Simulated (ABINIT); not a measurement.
# CsCaH3 (Pm-3m): G0W0 with ABINIT, start to end, part 3 of 3

Wanted: ground state, empty states, screening and self-energy for CsCaH3 (Pm-3m).

ABINIT 10.8.3; LDA and many-body steps on it, plane waves. Known limits of the many-body steps: not at the basis limit; no spin-orbit coupling; coarse k mesh.

So far. Step 4 (Empty states on the mesh, 2×2×2 mesh, 55 bands): On this mesh the gap is 2.810 eV. Step 5 (Screening, 2×2×2 mesh, 51 bands, screening to 87.1 eV): Local fields lower ε∞ by 11 %. On a Γ-centred mesh this coarse the value itself is usually too large, while a short band sum pulls it down.

## (6) Self-energy, 2×2×2 mesh, 51 bands, screening to 87.1 eV

The self-energy is evaluated for the states that the input lists, and the levels follow from it, in one-shot runs by the linearised quasiparticle equation.

This step: G0W0 on LDA, plane waves, norm-conserving pseudopotentials.

run.abi

```
acell 3*1.0 Angstrom
rprim 
  4.621186000000 0.000000000000 0.000000000000
  0.000000000000 4.621186000000 0.000000000000
  0.000000000000 0.000000000000 4.621186000000
ntypat 3
znucl 55 20 1
natom 5
typat 1 2 3 3 3
xred 
  0.000000000000 0.000000000000 0.000000000000
  0.500000000000 0.500000000000 0.500000000000
  0.500000000000 0.000000000000 0.500000000000
  0.000000000000 0.500000000000 0.500000000000
  0.500000000000 0.500000000000 0.000000000000
pp_dirpath "pseudos"
pseudos "Cs.upf, Ca.upf, H.upf"
ecut 31
ngkpt 2 2 2
nshiftk 1
shiftk 0 0 0
kptopt 1
chksymbreak 0
istwfk *1
occopt 1
irdwfk 1
optdriver 4
nband 51
gwcalctyp 0
ecutsigx 31
symsigma 1
nkptgw 2
kptgw 
  0.5000000000 0.5000000000 0.0000000000
  0.0000000000 0.0000000000 0.0000000000
bdgw 
  10 14
  10 14
ecuteps 3.2
irdscr 1
ppmodel 1
indata_prefix "in"
outdata_prefix "out"
tmpdata_prefix "tmp"
```

The run is started by

```bash
$ OMP_NUM_THREADS=1 mpirun -n 4 abinit run.abi > log
```

Numbers of over 12 decimals in the logs are rounded to 6 here.

What it wrote:

```text
.Version 10.8.3 of ABINIT. v10.8.2 released Aug 2026.

 Symmetries : space group Pm -3 m (#221); Bravais cP (primitive cubic)
[... echo of the input left out ...]
== DATASET  1 ==================================================================
-   mpi_nproc: 4, omp_nthreads: 1 (-1 if OMP is not activated)

--- !DatasetInfo
iteration_state: {dtset: 1, }
dimensions: {natom: 5, nkpt: 4, mband: 51, nsppol: 1, nspinor: 1, nspden: 1, mpw: 5520, }
cutoff_energies: {ecut:  31.0, pawecutdg:  -1.0, }
electrons: {nelect:   2.20000000E+01, charge:   0.00000000E+00, occopt:   1.00000000E+00, tsmear:   1.00000000E-02, }

 SIGMA: Calculation of the GW corrections

 Based on a program developped by R.W. Godby, V. Olevano, G. Onida, and L. Reining.
 Incorporated in ABINIT by V. Olevano, G.-M. Rignanese, and M. Torrent.
.Using double precision arithmetic ; gwpc =  8

[... cell and pseudopotentials left out ...]
--------------------------------------------------------------------------------

 ==== K-mesh for the wavefunctions ====
 Number of points in the irreducible wedge :     4
[... list of points left out ...]
 Together with 48 symmetry operations and time-reversal symmetry
 yields     8 points in the full Brillouin Zone.

 ==== Q-mesh for screening function ====
 Number of points in the irreducible wedge :     4
[... list of points left out ...]
 Together with 48 symmetry operations and time-reversal symmetry
 yields     8 points in the full Brillouin Zone.

 vcoul_init : cutoff-mode = AUXILIARY_FUNCTION
 q-points for optical limit:   1
     1)      0.000010    0.000020    0.000030
 setmesh: FFT mesh size selected  =    45x   45x   45
          total number of points  =        91125

 Number of electrons calculated from density =   22.0000; Expected =   22.0000
 average of density, n =  0.033034
 r_s =    1.9334
 omega_plasma =   17.5323 [eV]

 === KS Band Gaps ===
  >>>> For spin  1
   Minimum direct gap =   2.8099 [eV], located at k-point      :   0.5000  0.5000  0.0000
   Fundamental gap    =   2.8099 [eV], Top of valence bands at :   0.5000  0.5000  0.0000
                                       Bottom of conduction at :   0.5000  0.5000  0.0000
 SIGMA fundamental parameters:
 PLASMON POLE MODEL  1
 number of plane-waves for SigmaX                 5449
 number of plane-waves for SigmaC and W            179
 number of plane-waves for wavefunctions          5449
 number of bands                                    51
 number of independent spin polarizations            1
 number of spinorial components                      1
 number of k-points in IBZ                           4
 number of q-points in IBZ                           4
 number of symmetry operations                      48
 number of k-points in BZ                            8
 number of q-points in BZ                            8
 number of frequencies for dSigma/dE                 9
 frequency step for dSigma/dE [eV]                0.25
 number of omega for Sigma on real axis              0
 max omega for Sigma on real axis  [eV]           0.00
 zcut for avoiding poles [eV]                     0.10

 EPSILON^-1 parameters (SCR file):
 dimension of the eps^-1 matrix on file            179
 dimension of the eps^-1 matrix used               179
 number of plane-waves for wavefunctions          5449
 number of bands                                    51
 number of q-points in IBZ                           4
 number of frequencies                               2
 number of real frequencies                          1
 number of imag frequencies                          1

 matrix elements of self-energy operator (all in [eV])

 Perturbative Calculation

--- !SelfEnergy_ee
iteration_state: {dtset: 1, }
kpoint     : [   0.500,    0.500,    0.000, ]
spin       : 1
KS_gap     :    2.810
QP_gap     :    5.047
Delta_QP_KS:    2.237
data: !SigmaeeData |
     Band     E0 <VxcDFT>   SigX SigC(E0)      Z dSigC/dE  Sig(E)    E-E0       E
       10   1.393 -10.765 -14.152   2.460   0.783  -0.278 -11.491  -0.725   0.668
       11   1.393 -10.765 -14.152   2.460   0.783  -0.278 -11.491  -0.725   0.668
       12   4.203  -8.802  -3.896  -3.069   0.823  -0.214  -7.290   1.512   5.715
       13   5.627 -10.663  -4.769  -3.392   0.813  -0.231  -8.630   2.033   7.660
       14   5.627 -10.663  -4.769  -3.392   0.813  -0.231  -8.630   2.033   7.660

--- !SelfEnergy_ee
iteration_state: {dtset: 1, }
kpoint     : [   0.000,    0.000,    0.000, ]
spin       : 1
KS_gap     :    6.031
QP_gap     :    9.117
Delta_QP_KS:    3.086
data: !SigmaeeData |
     Band     E0 <VxcDFT>   SigX SigC(E0)      Z dSigC/dE  Sig(E)    E-E0       E
       10   0.726 -10.488 -13.531   2.356   0.776  -0.288 -11.021  -0.533   0.193
       11   0.726 -10.488 -13.531   2.356   0.776  -0.288 -11.021  -0.533   0.193
       12   6.757 -12.781  -5.761  -3.789   0.790  -0.266 -10.228   2.553   9.310
       13   6.757 -12.781  -5.761  -3.789   0.790  -0.266 -10.228   2.553   9.310
       14   6.757 -12.781  -5.761  -3.789   0.790  -0.266 -10.228   2.553   9.310

== END DATASET(S) ==============================================================
================================================================================

 -outvars: echo values of variables after computation  --------
           etotal      0.0000000000E+00
            nband          51
             nkpt           4
          spgroup         221
 [... the other variables as echoed above ...]

 Calculation completed.
```

The job ended after 3.9 s (4 MPI ranks of Arm Neoverse V2, shared host; peak memory 0.59 GiB; 15 s of CPU time).

This step gave:

```yaml
g0w0_gap_on_the_points_computed: 5.047 eV
starting_gap_on_the_mesh: 2.810 eV
k_of_the_valence_top: 0.5, 0.5, 0
k_of_the_conduction_bottom: 0.5, 0.5, 0
z_at_the_valence_top: 0.783
z_at_the_conduction_bottom: 0.823
least_direct_g0w0_gap_on_the_computed_points: 5.047 eV
```

The gap on the mesh goes from 2.81 eV to 5.05 eV, a correction of +2.24 eV.

Limits: finite bands, cutoff and mesh; no spin-orbit coupling; coarse k mesh. v1 is the top filled band, c1 the lowest empty one. Levels before and after the correction, in eV, zero at the valence-band top of each column:

```csv
,conduction bottom,valence top
Kohn-Sham,2.81,0.00
G0W0,5.05,0.00
```

```csv
,level,energy (eV)
Kohn-Sham,(0.5 0.5 0) v2-v1,0.000
Kohn-Sham,(0.5 0.5 0) c1,2.810
Kohn-Sham,(0.5 0.5 0) c2-c3,4.233
G0W0,(0.5 0.5 0) v2-v1,0.000
G0W0,(0.5 0.5 0) c1,5.047
G0W0,(0.5 0.5 0) c2-c3,6.992
```

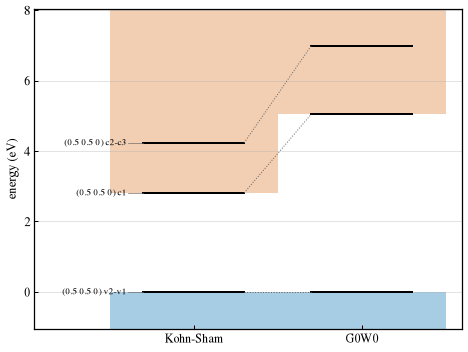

Levels before and after the correction. Shaded: valence and conduction bands.

## (7) Where the time went

Times are wall times on 4 MPI ranks of Arm Neoverse V2, shared host, good to a factor of about two.

```csv
step,time,share,memory (GiB)
ground state,12 s,19 %,0.33
bands along the symmetry lines,33 s,50 %,0.34
empty states on the mesh,11 s,17 %,0.3
screening,5 s,8 %,0.63
self-energy,3.9 s,6 %,0.59
```

## (8) Results

```
LDA gap              : 2.81 eV, direct
G0W0 gap on the mesh : 5.05 eV
GW settings          : 2×2×2 mesh, 51 bands, screening to 87.1 eV, Godby-Needs plasmon pole
known limits         : not at the basis limit; no spin-orbit coupling; coarse k mesh
```

G0W0 moves the gap on the mesh from 2.81 eV to 5.05 eV (+2.24 eV), with Z of 0.78 and 0.82 at the edges. Local fields lower the RPA ε∞ on this mesh from 4.89 to 4.33; a Γ-centred mesh this coarse tends to raise both, most where the direct gap is narrow, while a short band sum lowers them. Only 2 of the mesh's irreducible points were corrected, so a valley elsewhere could overtake. The dearest step here is «bands along the symmetry lines». Bands and cutoff are finite, so the gap is not at the basis limit. The miss can reach some tenths of an eV and take either sign; the mesh is an error of its own. In the G0W0 run levels were corrected at 2 k points alone, so a gap called «on the mesh» is the least over those, and an edge elsewhere would be missed. The 2×2×2 mesh is coarse for this cell, which bears on the long-range parts of exchange and screening. This is the ideal cubic cell; many perovskites, halides above all, are cubic only on average, and local tilts or off-centring can widen the gap. The many-body steps are scalar-relativistic: spin-orbit coupling is not in them.

[Paths, hosts, dates, memory and timing lines, banners, echoed tables and standing remarks are left out of the program output.]

[Logs are printed without paths, hosts, clocks, repeated set-up lines and the standing remarks that a program may print on its own settings, such as how far it seeks lower states.]

[Runs of the session that timed out or met a known fault of the program may be left out.]

[Hosts, paths, dates, database ids (printed as entryN), source tags and the programs' standing remarks are cut or masked in the printed files.]

[G0W0 gaps are taken among the corrected bands and points alone; a level outside them can change the order at an edge.]

[Where the unnamed code stands beside ABINIT at settings called matched, ABINIT's density can come from a denser mesh and the files from another edition; pairs whose starting gaps differed by over 0.03 eV were left out, so agreement reads better than it is.]
